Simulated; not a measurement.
# TaN (Fm-3m): a soft mode frozen in

Which phase does TaN (Fm-3m) fall into along its unstable mode, and how much energy does it gain?

Method: DFT PBEsol, scalar-relativistic, plane waves, PAW; PAW set soft_1.

### 1. Starting point

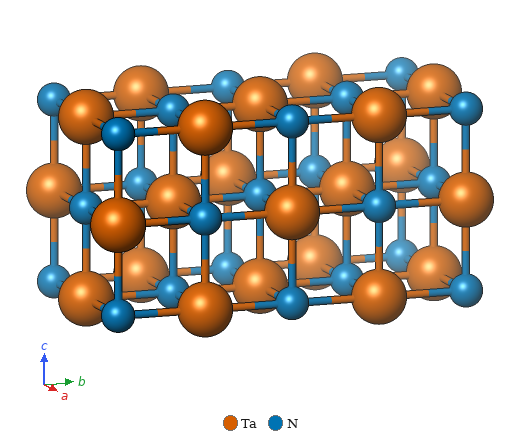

The starting structure, seen slightly off an axis (tantalum orange, nitrogen blue). 1×2×1 cells are drawn. This picture shows the conventional cell, with its axes. Some periodic images of atoms are drawn too.

### 2. Phonons on a q mesh

The cell comes from relaxations at this level that are not shown. Stability and thermal properties need the whole zone. Linear response on a 4×4×4 q mesh gives force constants as far as a supercell of that size would.

Input file input.yaml:

```yaml
crystal:
  lattice:
    - [0.0, 2.1873937018, 2.1873937018]
    - [2.1873937018, 0.0, 2.1873937018]
    - [2.1873937018, 2.1873937018, 0.0]
  atoms:
    - { symbol: Ta, position: [0.5, 0.5, 0.5] }
    - { symbol: "N", position: [0.0, 0.0, 0.0] }
kpoints:
  mp_grid: { grid: [16, 16, 16] }
hamiltonian:
  xc: pbesol
  pseudopotentials: { kind: paw, paw: { folder: soft_1 }, xc_functional: pbe }
scf:
  occupations: { method: methfessel_paxton, width: 0.2 }
output:
  eigenvalues: true
phonons:
  method: dfpt
  qmesh: [4, 4, 4]
  temperatures: { t_max: 1000, t_step: 50 }
  qpath:
    path:
      - [[0.0, 0.0, 0.0], [0.5, 0.0, 0.5], [0.625, 0.25, 0.625]]
      - [[0.375, 0.375, 0.75], [0.0, 0.0, 0.0], [0.5, 0.5, 0.5], [0.5, 0.25, 0.75], [0.5, 0.0, 0.5]]
    npoints: 10
```

Run with:

```sh
> dft run input.yaml --threads 4 --pin off --max-ram 10240MiB --backend cpu --events-out ev --progress --plain --runs-dir out
```

Numbers of over 12 decimals in the logs are rounded to 6 here.

Output:

```text
Engine: dft, aarch64-unknown-linux-gnu
Pseudopotentials: kind: paw
Pseudopotential: Ta, paw, valence charge 13, recommended cutoff 420 eV (normal), soft_1/Ta.paw
Pseudopotential: N, paw, valence charge 5, recommended cutoff 420 eV (normal), soft_1/N.paw
Functional definition: PBEsol
  exchange = pbesol_x
  correlation = pbesol_c
Crystal: 2 atoms, lattice volume = 20.932 Å³
Basis set: ecut = 420 eV, 411 PW (Γ), exchange–correlation on 48×48×48 points (8 copies of the dense FFT grid, shifted against one another)
Bands: 13, of which v1, the nominal top of the filled ones, is band 9 counted from 1 (8 counted from 0)
Symmetry: 48 space group operations
k-points: 145 of 4096
Non-local potential: Ta, projectors of the file, l = 0: 3, l = 1: 2, l = 2: 2, l = 3: 1
Non-local potential: N, projectors of the file, l = 0: 2, l = 1: 2, l = 2: 1
PAW form: soft (Blöchl's): semilocal exchange-correlation on the pseudo side does not see the compensation charge
PAW frozen core: Ta, regenerated for the run's functional, and the local potential with it (the file was generated under x = pbe(κ = 0.804, μ = 0.219515), c = pbe(β = 0.066725))
PAW frozen core: N, regenerated for the run's functional, and the local potential with it (the file was generated under x = pbe(κ = 0.804, μ = 0.219515), c = pbe(β = 0.066725))
PAW one-centre angular grid: Ta, 590 points (default); XC on 64 Gauss nodes
PAW one-centre angular grid: N, 110 points (default); XC on 64 Gauss nodes
Initial density: superposition of atomic densities (chi_scale 0.1, normalization cell, long waves kept (reshape's long-wave potential 0.00 eV rms))
Initial wavefunctions: pseudopotential atomic-orbital guess
Functional: x = pbesol(κ = 0.804, μ = 0.123457), c = pbesol(β = 0.046)
SCF iter   1: F=—  HF=-10188.068933 eV  |F-HF|=—  |Δ(HF+E_count)|=         —  Δρ=4.82e-2  dr2=4.76e-1  ethr=3.10e-3  ⟨swp⟩=5.0  Hψ=20019  notcnv=0
automatic band count: the SCF goes on with 17 bands, as 13 were too few: the levels above may hold too much charge
preconditioner: auto → none  [metal: Δε(μ)=0.013 eV  Ē_g=15.992 eV  σ=0.200 eV  W_gap=0.05  n_scr=8 (ndim 8)  ℏωp=25.7 eV  f_vac=0.000  D(μ)=0.97/eV (n_scr^D=14)  sad-step TF]
SCF iter   2: F=—  HF=-10188.042429 eV  |F-HF|=—  |Δ(HF+E_count)|=   2.65e-2  S|Δr|=    0.00e0  Δρ=3.44e-2  dr2=2.79e-1  ethr=2.65e-3  ⟨swp⟩=1.0  Hψ=3625  notcnv=0
SCF iter   3: F=—  HF=-10187.979832 eV  |F-HF|=—  |Δ(HF+E_count)|=   6.26e-2  S|Δr|=    0.00e0  Δρ=3.07e-3  dr2=4.34e-4  ethr=1.55e-3  ⟨swp⟩=2.4  Hψ=3253  notcnv=0
SCF iter   4: F=—  HF=-10187.980136 eV  |F-HF|=—  |Δ(HF+E_count)|=   3.04e-4  S|Δr|=    0.00e0  Δρ=5.94e-4  dr2=8.78e-5  ethr=2.41e-6  ⟨swp⟩=2.6  Hψ=4371  notcnv=0  defer=160
SCF iter   5: F=—  HF=-10187.980119 eV  |F-HF|=—  |Δ(HF+E_count)|=   1.63e-5  S|Δr|=    0.00e0  Δρ=4.40e-5  dr2=2.69e-7  ethr=4.88e-7  ⟨swp⟩=2.1  Hψ=2644  notcnv=0  defer=160
SCF iter   6: F=—  HF=-10187.980118 eV  |F-HF|=—  |Δ(HF+E_count)|=   1.25e-6  S|Δr|=    0.00e0  Δρ=4.98e-6  dr2=3.74e-9  ethr=1.50e-9  ⟨swp⟩=2.4  Hψ=3169  notcnv=0  defer=190
SCF iter   7: F=—  HF=-10187.980118 eV  |F-HF|=—  |Δ(HF+E_count)|=   1.16e-9  S|Δr|=    0.00e0  Δρ=1.09e-6  dr2=1.54e-10  ethr=2.08e-11  ⟨swp⟩=2.0  Hψ=3427  notcnv=0  defer=190
SCF iter   8: F=-10187.980118 eV  HF=-10187.980118 eV  |F-HF|=0.00e0  |Δ(HF+E_count)|=  4.91e-11  S|Δr|=    0.00e0  Δρ=7.21e-8  dr2=4.59e-13  ethr=1.00e-12  ⟨swp⟩=9.3  Hψ=11081  notcnv=0
SCF 1 converged in 8 iterations: F = -10187.980118 eV  dr2 = 4.59e-13
  greatest PAW one-centre occupation: 0.999 electrons in one spin orbital (limit 2), on the Ta atom at site 0 (counted from 0), in its partial waves of l = 0
Initial density: read from a saved state, or passed on in memory by an earlier SCF of this step, an earlier step, the calling program or the single point that the run made first
iter 1 solved again at ethr=3.52e-8 eV; its pass at ethr=3.10e-3 eV (dr2=6.34e-6 eV) is discarded
SCF iter   1: F=—  HF=-10187.980118 eV  |F-HF|=—  |Δ(HF+E_count)|=         —  Δρ=5.48e-7  dr2=5.36e-11  ethr=3.52e-8  ⟨swp⟩=2.9  Hψ=14386  notcnv=0
eigensolver tolerance schedule: the retry pair's looser diagonalisation over-reported the residual by 118279.77 of it (diagonalisation noise at an unbounded share of the residual, at the tolerance the schedule requests for it); recorded, not acted on — ethr = c·dr2/N_el stays at c = 1.0e-1
preconditioner: auto → none  [metal: Δε(μ)=0.015 eV  Ē_g=11.225 eV  σ=0.200 eV  W_gap=0.06  n_scr=8 (ndim 8)  ℏωp=25.7 eV  f_vac=0.000  D(μ)=1.04/eV (n_scr^D=14)]
SCF iter   2: F=—  HF=-10187.980118 eV  |F-HF|=—  |Δ(HF+E_count)|=   7.16e-8  S|Δr|=    0.00e0  Δρ=3.79e-7  dr2=2.66e-11  ethr=1.00e-12  ⟨swp⟩=3.1  Hψ=4195  notcnv=0
SCF iter   3: F=-10187.980118 eV  HF=-10187.980118 eV  |F-HF|=5.46e-12  |Δ(HF+E_count)|=  3.64e-12  S|Δr|=    0.00e0  Δρ=2.08e-7  dr2=7.81e-12  ethr=1.00e-12  ⟨swp⟩=1.2  Hψ=4377  notcnv=0
SCF 2 converged in 3 iterations: F = -10187.980118 eV  dr2 = 7.81e-12
phonons: the bands overlap, so this run is a metal and interpolates without the dipole-dipole term. If the crystal is really an insulator or semiconductor, its LO-TO splitting is missing
NSCF: frozen V_eff on 145 k-points
NSCF: frozen V_eff on 349 k-points
DFPT response loops at q = (0, 0, 0) (fractional): preconditioner auto → Kerker (q_TF=auto, 2.661 Å⁻¹) (partly filled bands, converged f_vac=0.000); β = 1.00, the filter's whole step (`scf.mixing.beta` (0.50) is not read by the response loops under this deck's `scf.mixing.preconditioner`; to damp them name `kerker` or `kerker_dos`, under which they read `scf.mixing.beta`, and type it under 1.00, their step now; both keys bind the ground state too); Broyden in place of MSR1
NSCF: frozen V_eff on 4352 k-points
DFPT response loops at q = (0, 0, 0.25) (fractional): mixed as the last ones told, above
NSCF: frozen V_eff on 2196 k-points
DFPT response loops at q = (0, 0, -0.5) (fractional): mixed as the last ones told, above
NSCF: frozen V_eff on 2320 k-points
DFPT response loops at q = (0, 0.25, 0.25) (fractional): mixed as the last ones told, above
NSCF: frozen V_eff on 8192 k-points
DFPT response loops at q = (0, 0.25, -0.5) (fractional): mixed as the last ones told, above
NSCF: frozen V_eff on 4352 k-points
DFPT response loops at q = (0, 0.25, -0.25) (fractional): mixed as the last ones told, above
NSCF: frozen V_eff on 1242 k-points
DFPT response loops at q = (0, -0.5, -0.5) (fractional): mixed as the last ones told, above
NSCF: frozen V_eff on 2320 k-points
DFPT response loops at q = (0.25, -0.5, -0.25) (fractional): mixed as the last ones told, above
SCF converged after 8 iterations
Stability not checked: this state was not tested for a lower state beside it, because cold or Methfessel-Paxton smearing, or corrected tetrahedra, fill the levels in a way that the test cannot read (fill_not_monotonic; see scf.lower_state_search)
Free energy (F): -10187.980118 eV
Harris-Foulkes:  -10187.980118 eV  (|F-HF|=0.00e0)
Internal energy: -10187.977690 eV  (E = F + TS)
E sigma→0 (E₀):  -10187.979511 eV
Entropy (-TS):   -0.002428 eV (-1.214 meV/atom)
Fermi energy:    21.773465 eV
--- Per-component energies (eV) ---
  E_band       = -42.613783
  E_kinetic    = 525.703424
  E_local      = -559.865010  (includes V_loc(G=0)·N_el)
  E_nonlocal   = 26.490761
  E_hartree    = 200.548223
  E_xc         = -379.387827
  E_vxc        = -310.725986  (∫ρ·V_xc dr)
  E_paw        = -8304.726346  (= ΣΔE_a)
  E_vpaw       = -125.314294  (= ΣTr[D̂ρ^β])
  E_aug_tail   = 0.000890  (compensation charges beyond the density's cutoff)
  E_ewald      = -1696.983616
  E_core_change = 0.241812  (= ΣΔE_core)
  E_smearing   = -0.002428  (= −TS)
  E_closure    = -0.000000  (closes the sum)
  Σ components = -10187.980118   (vs F -10187.980118, Δ=0.00e0)
--- Band table (eV; the first three rows and the last of 145) ---
  k-point 0: bands = [... 5 lower, 17.9269, 17.9269, 17.9269, 19.6247, 19.6247, 19.6247, 21.8336, 21.8336, ... 4 higher]
  k-point 1: bands = [... 5 lower, 17.4077, 17.5761, 17.5761, 19.7866, 19.7866, 19.8586, 22.2366, 22.2366, ... 4 higher]
  k-point 2: bands = [... 5 lower, 16.3582, 16.8533, 16.8533, 20.1624, 20.1624, 20.2032, 23.2144, 23.2144, ... 4 higher]
  k-point 144: bands = [... 5 lower, 14.2220, 14.9459, 14.9459, 21.5923, 21.5923, 25.4771, 26.0131, 26.4135, ... 4 higher]
--- Phonons (Γ-DFPT): 2 representative perturbations + reference (Σ response iterations 6) ---
  ASR residual: 3.653e-5 → 0.000e0 eV/Å²; symmetrization residual: 7.162e-7 eV/Å²
  ASR residual per site (eV/Å²): 3.65e-5 1.27e-5
  Γ frequencies (cm⁻¹): 0.00 0.00 0.00 407.61 407.61 407.61
--- Phonons (arbitrary-q DFPT): 8 irreducible q on the 4×4×4 mesh ---
  q = [0.0000, 0.0000, 0.0000] (star 1, of the zone-centre solve; hermiticity 1.80e-7, symmetrization 5.30e-14): -0.00 0.00 0.00 407.61 407.61 407.61
  q = [0.0000, 0.0000, 0.2500] (star 8, 2 solved perturbations on 2176 of 4096 k-point pairs; hermiticity 2.24e-8, symmetrization 4.71e-14): 93.19 93.19 139.49 526.15 532.98 532.98
  q = [0.0000, 0.0000, -0.5000] (star 4, 2 solved perturbations on 1098 of 4096 k-point pairs; hermiticity 1.42e-14, symmetrization 1.99e-14): 97.03 97.03 111.81 510.92 586.04 586.04
  q = [0.0000, 0.2500, 0.2500] (star 6, 4 solved perturbations in 3616 linear systems a pass and spin channel, the states on 1160 of 4096 k-point pairs; hermiticity 1.07e-7, symmetrization 4.32e-14): 64.09 64.09 141.52 432.90 432.90 617.02
  q = [0.0000, 0.2500, -0.5000] (star 24, 4 solved perturbations in 12544 linear systems a pass and spin channel, the states on 4096 of 4096 k-point pairs; hermiticity 1.07e-7, symmetrization 6.33e-14): -68.89 -46.05 48.14 497.81 528.07 541.21
  q = [0.0000, 0.2500, -0.2500] (star 12, 4 solved perturbations in 6672 linear systems a pass and spin channel, the states on 2176 of 4096 k-point pairs; hermiticity 7.18e-8, symmetrization 2.26e-14): -25.16 114.81 123.81 425.18 565.29 607.86
  q = [0.0000, -0.5000, -0.5000] (star 3, 4 solved perturbations in 1940 linear systems a pass and spin channel, the states on 621 of 4096 k-point pairs; hermiticity 1.38e-7, symmetrization 4.71e-14): -261.96 -77.27 -77.27 441.87 460.67 460.67
  q = [0.2500, -0.5000, -0.2500] (star 6, 4 solved perturbations in 3498 linear systems a pass and spin channel, the states on 1160 of 4096 k-point pairs; hermiticity 5.67e-8, symmetrization 1.15e-13): -179.33 -179.33 126.46 429.89 429.89 613.40
  sum rule: each row above includes the acoustic sum rule's correction from the zone centre's row sums; it moved no ω² by more than (0.50 cm⁻¹)²
  mesh force constants: q→R imaginary residual 9.43e-18; ASR residual 3.653e-5 → 0.000e0 eV/Å²; symmetrization residual 7.105e-15 eV/Å²
  interpolated dispersion: 62 rows × 6 modes
  density of states and harmonic sums: on the 24×24×24 q-mesh, interpolated from the force constants of a 4×4×4 supercell (no non-analytic term)
  largest difference from the sums on the solved wave vectors: F 6.87e-2 eV, S 9.66e-5 and C_V 2.79e-5 eV/K
  zero-point energy: 0.107403 eV/cell   skipped modes (ω ≤ 0): 403, of them read as no rigid motion or as one in doubt: 400 (9.889e-1 modes/cell left out, lowest -261.96 cm⁻¹)   left out of the sums: 1.65e-1 of the cell's modes: C_V's classical limit lies that fraction below 3 k_B per atom; for a crystal, a wire or a layer, F and S can be off by more, and a phonons.interpolated_qmesh denser along its periods is the remedy for the sampling
```

It took 4.2 min on 4 threads of Arm Neoverse V1, shared host; peak memory 3.2 GiB; 16 min of CPU time.

This step gave:

- volume per atom: 10.47 Å³
- gap on the k-mesh: 0 eV
- sum-rule residual before enforcement: 3.65e-5 eV/Å²
- lowest frequency on the path: -262.0 cm⁻¹
- point group: m-3m
- highest frequency on the path or at a solved wavevector: 617.0 cm⁻¹
- highest optical mode at the zone centre (no LO-TO term): 407.6 cm⁻¹
- lowest optical zone-centre mode: 407.6 cm⁻¹
- lowest mode on the q mesh (acoustic modes at Γ apart): -262.0 cm⁻¹

Frequencies (cm⁻¹) solved at each irreducible wavevector; negative means imaginary. Frequencies by wavevector, by row:

```csv
q in reciprocal lattice units,star,mode 1,mode 2,mode 3,mode 4,mode 5,mode 6
0 0 0,1,0,0,0,407.6,407.6,407.6
0 0 0.25,8,93.2,93.2,139.5,526.1,533,533
0 0 -0.5,4,97,97,111.8,510.9,586,586
0 0.25 0.25,6,64.1,64.1,141.5,432.9,432.9,617
0 0.25 -0.5,24,-68.9,-46,48.1,497.8,528.1,541.2
0 0.25 -0.25,12,-25.2,114.8,123.8,425.2,565.3,607.9
0 -0.5 -0.5,3,-262,-77.3,-77.3,441.9,460.7,460.7
0.25 -0.5 -0.25,6,-179.3,-179.3,126.5,429.9,429.9,613.4
```

Interpolated from a 4×4×4 q mesh. Phonon branches along the path, in cm⁻¹:

```
    point  branch 1  branch 2  branch 3  branch 4  branch 5  branch 6
        Γ         0         0         0       408       408       408
        X      -262       -77       -77       442       461       461
        U      -177       -65       -61       435       527       535
jump to K      -177       -65       -61       435       527       535
        Γ         0         0         0       408       408       408
        L        97        97       112       511       586       586
        W      -179      -179       126       430       430       613
        X      -262       -77       -77       442       461       461
```

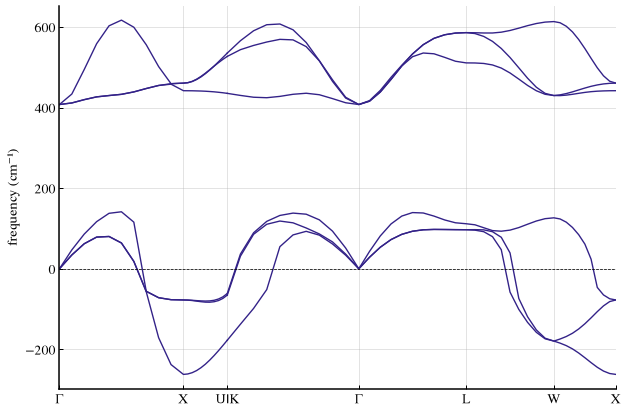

Phonon branches along the path.

Symmetry leaves 8 wavevectors to solve. The lowest mode among them, the acoustic zeros apart, lies at q = (0, -0.5, -0.5) and is imaginary, 262.0i cm⁻¹, so the energy falls along it.

### 3. The mode frozen in, largest atomic shift 0 Å

The mode followed lies at q = (0.25, -0.5, -0.25) with frequency 179.3i cm⁻¹ and is 2-fold degenerate, one of the unstable modes though not the softest. At small amplitude the distorted cell has space group no. 70 by a symmetry search on the positions. The undistorted cell that holds it gives the zero of energy on the same k mesh.

System of this step: TaN. Symmetry: Fm-3m, No. 225, cubic system. Conventional cell: a = 4.375 Å, b = 4.375 Å, c = 4.375 Å, α = 90.00°, β = 90.00°, γ = 90.00°. Nearest to Ta lie 6 N at 2.19 Å. Nearest to N lie 6 Ta at 2.19 Å. Farther neighbours and most contacts between anions are not listed.

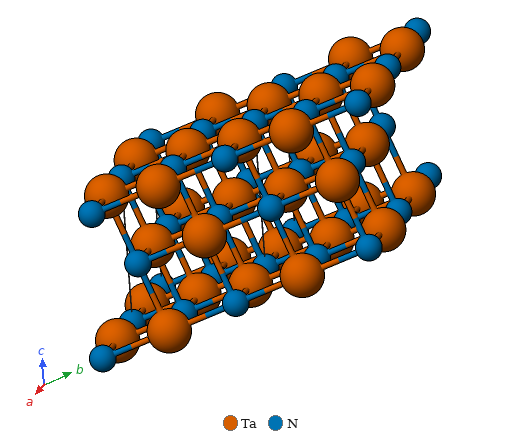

The cell of this step (tantalum orange, nitrogen blue). 2×2×1 cells are drawn. Some periodic images of atoms are drawn too.

input.yaml, the sections that differ from step 2:

```yaml
crystal:
  lattice:
    - [0.0, 0.0, -4.3747874036]
    - [4.3747874036, 0.0, 0.0]
    - [2.1873937018, -4.3747874036, -2.1873937018]
  atoms:
    - { symbol: Ta, position: [0.5, 0.0, 0.0] }
    - { symbol: Ta, position: [0.0, 0.5, 0.0] }
    - { symbol: Ta, position: [0.25, 0.25, 0.5] }
    - { symbol: Ta, position: [0.75, 0.75, 0.5] }
    - { symbol: "N", position: [0.75, 0.25, 0.5] }
    - { symbol: "N", position: [0.25, 0.75, 0.5] }
    - { symbol: "N", position: [0.5, 0.5, 0.0] }
    - { symbol: "N", position: [0.0, 0.0, 0.0] }
kpoints:
  mp_grid: { grid: [10, 10, 10] }
output:
  forces: true
  stress: true
  eigenvalues: true
# hamiltonian, scf: as in step 2
# phonons: removed
```

Output:

```text
[...]
Crystal: 8 atoms, lattice volume = 83.728 Å³
Basis set: ecut = 420 eV, 1647 PW (Γ), exchange–correlation on 60×60×72 points (8 copies of the dense FFT grid, shifted against one another)
Bands: 44, of which v1, the nominal top of the filled ones, is band 36 counted from 1 (35 counted from 0)
Symmetry: 64 space group operations
[...]
k-points: 102 of 1000
[...]
k-point 0: bands = [... 32 lower, 17.9294, 19.6234, 19.6234, 19.6241, 21.5924, 21.5924, 21.5924, 21.5924, ... 4 higher]
  k-point 1: bands = [... 32 lower, 17.7383, 19.4939, 19.9466, 19.9466, 20.4471, 20.4471, 21.8755, 22.3542, ... 4 higher]
  k-point 2: bands = [... 32 lower, 17.3975, 19.1409, 19.3589, 19.3589, 20.6740, 20.6740, 22.0019, 22.9567, ... 4 higher]
  k-point 101: bands = [... 32 lower, 22.3241, 22.3241, 22.6978, 22.6978, 22.7233, 22.7233, 23.1710, 23.1710, ... 4 higher]
[key lines of the parts left out:]
SCF converged after 8 iterations
Free energy (F): -40751.922283 eV
Fermi energy:    21.779661 eV
P = ⅓ Tr σ = -0.0279 GPa (-0.279 kbar)
```

It took 6.2 s on 4 threads; peak memory 0.56 GiB.

Numbers from this step:

* pressure: -0.02790 GPa
* energy from the undistorted cell: 0 meV/atom

The run ends at a pressure of -0.03 GPa.

### 4. The mode frozen in, largest atomic shift 0.14 Å

The atoms are moved along the unstable eigenvector, the largest shift by 0.14 Å, with the cell fixed.

input.yaml, the sections that differ from step 3:

```yaml
crystal:
  lattice:
    - [0.0, 0.0, -4.3747874036]
    - [4.3747874036, 0.0, 0.0]
    - [2.1873937018, -4.3747874036, -2.1873937018]
  atoms:
    - { symbol: Ta, position: [0.5128598567, 0.0128598567, 0.0] }
    - { symbol: Ta, position: [-0.0128598567, 0.4871401433, 0.0] }
    - { symbol: Ta, position: [0.2628598567, 0.2628598567, 0.5] }
    - { symbol: Ta, position: [0.7371401433, 0.7371401433, 0.5] }
    - { symbol: "N", position: [0.7726285166, 0.2273714834, 0.5] }
    - { symbol: "N", position: [0.2273714834, 0.7726285166, 0.5] }
    - { symbol: "N", position: [0.4773714834, 0.5226285166, 0.0] }
    - { symbol: "N", position: [0.0226285166, -0.0226285166, 0.0] }
# kpoints, hamiltonian, scf, output: as in step 3
```

Output:

```text
[...]
Crystal: 8 atoms, lattice volume = 83.728 Å³
Basis set: ecut = 420 eV, 1647 PW (Γ), exchange–correlation on 60×60×72 points (8 copies of the dense FFT grid, shifted against one another)
Bands: 44, of which v1, the nominal top of the filled ones, is band 36 counted from 1 (35 counted from 0)
Symmetry: 8 space group operations
[...]
k-points: 171 of 1000
[...]
k-point 0: bands = [... 32 lower, 18.0811, 19.5095, 19.5269, 19.6949, 21.0468, 21.3579, 21.5666, 21.6316, ... 4 higher]
  k-point 1: bands = [... 32 lower, 17.8676, 19.3569, 19.8551, 20.0069, 20.3569, 20.4797, 22.0246, 22.2197, ... 4 higher]
  k-point 2: bands = [... 32 lower, 17.5114, 18.8250, 19.4336, 19.6628, 20.5973, 20.7192, 22.2782, 22.7945, ... 4 higher]
  k-point 170: bands = [... 32 lower, 21.9540, 21.9540, 22.2231, 22.2231, 23.1518, 23.1518, 23.7839, 23.7839, ... 4 higher]
[key lines of the parts left out:]
SCF converged after 8 iterations
Free energy (F): -40752.080966 eV
Fermi energy:    21.576745 eV
P = ⅓ Tr σ = 0.0978 GPa (0.978 kbar)
```

Run time: 11 s. Hardware: 4 threads; peak memory 0.7 GiB.

Numbers from this step:

```
pressure                         : 0.09778 GPa
energy from the undistorted cell : -19.92 meV/atom
```

The energy, extrapolated to zero smearing, is -19.92 meV/atom against the undistorted cell.

The run ends at a pressure of 0.10 GPa, with forces up to 0.84 eV/Å.

(Continued in part 2 of 3.)

[Logs are printed without paths, hosts, clocks, repeated set-up lines and the standing remarks that a program may print on its own settings, such as how far it seeks lower states.]

[Hosts, paths, dates, database ids (printed as entryN), source tags and the programs' standing remarks are cut or masked in the printed files.]
